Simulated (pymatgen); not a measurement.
# Reading strain from powder lines: Li₂CO₃

Li₂CO₃ (space group C2/c, No. 15), with a = 8.359 Å, b = 4.973 Å, c = 6.197 Å and β = 114.8°. Kinematic patterns for Cu Kα₁ radiation (1.5406 Å), computed for this cell and for copies with all axes scaled by −2.0 % and +1.0 %.

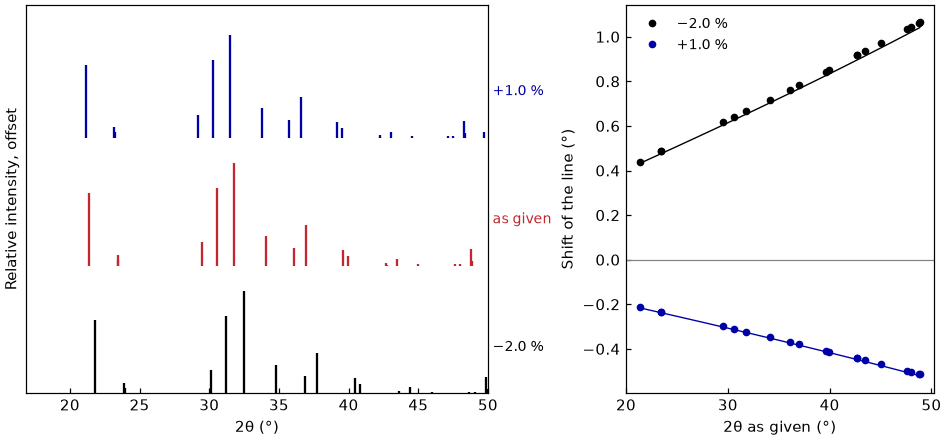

When every axis shrinks by 2.0 %, (110) at 21.35° moves by 0.44° and (022) at 48.85° by 1.06°. Differentiating Bragg's law gives Δ(2θ) = −2 tan θ · Δd/d (the curves on the right), so the same strain shifts lines at high angles most. That's why lattice constants are best taken from them.

Wall times of the underlying runs (pymatgen, X-ray powder pattern, Li2CO3): 3 runs, 1.5 s each, on 1 thread of Arm Neoverse V1, shared host.
